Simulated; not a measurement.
Consider BaO (Fm-3m), space group Fm-3m.

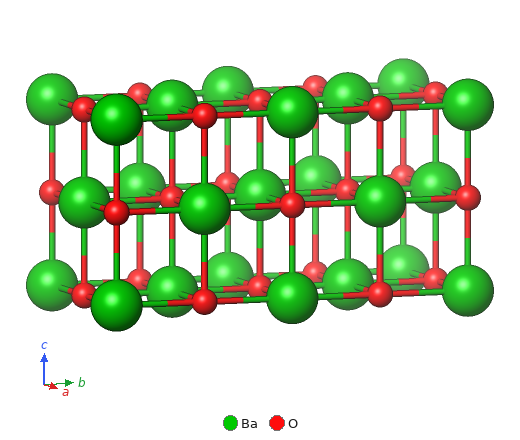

The structure (barium green, oxygen red). 1×2×1 conventional cells are drawn. Some periodic images of atoms are drawn too.

It takes space group Fm-3m (No. 225, cubic). The conventional cell has a = 5.573 Å, b = 5.573 Å, c = 5.573 Å, α = 90.00°, β = 90.00°, γ = 90.00°. Ba has 6 O at 2.79 Å nearest. O has 6 Ba at 2.79 Å nearest. Farther neighbours and most contacts between anions are not listed.

```cif
data_structure
_symmetry_space_group_name_H-M 'P 1'
_symmetry_Int_Tables_number 1
_cell_length_a 3.9410
_cell_length_b 3.9410
_cell_length_c 3.9410
_cell_angle_alpha 60.000
_cell_angle_beta 60.000
_cell_angle_gamma 60.000
_cell_volume 43.28
loop_
_atom_site_label
_atom_site_type_symbol
_atom_site_fract_x
_atom_site_fract_y
_atom_site_fract_z
_atom_site_occupancy
Ba1 Ba 0.00000 0.00000 0.00000 1
O2 O 0.50000 0.50000 0.50000 1
```

Computed with an electronic-structure code: DFT PBE, scalar-relativistic, plane waves, PAW. Settings: cutoff 420 eV, 8×8×8 k-mesh, fixed occupations. Spin-orbit coupling is left out, which can matter for the heavy elements here.

Without the LO-TO term. Patterns of degenerate modes are one choice out of their space.

The database entry behind the starting cell differs from later determinations by our own check (0.1 to 0.3 % short, probably kX units), so it need not match the best structure at ambient conditions.

Q: Give the vibrational modes at Γ at this level of theory.

2 atoms give 6 modes, of which three are translations at zero and 3 are optical. In the optical mode the centre of mass rests, so O takes the share M(Ba)/(M(O) + M(Ba)) = 90 % of the kinetic energy. The highest mode in this list at Γ lies at 71.0 cm⁻¹.

Without the LO-TO term. Modes at Γ, with each element's share of the kinetic energy:

```csv
mode,frequency (cm⁻¹),symmetry,Ba %,O %
1,0.0,acoustic,90,10
2,0.0,acoustic,90,10
3,0.0,acoustic,90,10
4,71.0,T1u,10,90
5,71.0,T1u,10,90
6,71.0,T1u,10,90
```

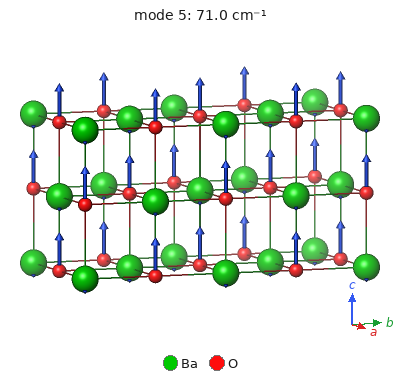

Displacement patterns of mode 5 at Γ; arrows are exaggerated. 1×2×1 conventional cells are drawn.

The run (DFPT phonons, PBE, BaO, 2 atoms, k-mesh 8×8×8, cutoff 420 eV) took 3.7 s on 4 threads of Arm Neoverse V2, shared host.

[Logs are printed without paths, hosts, clocks, repeated set-up lines and the standing remarks that a program may print on its own settings, such as how far it seeks lower states.]

[Hosts, paths, dates, database ids (printed as entryN), source tags and the programs' standing remarks are cut or masked in the printed files.]
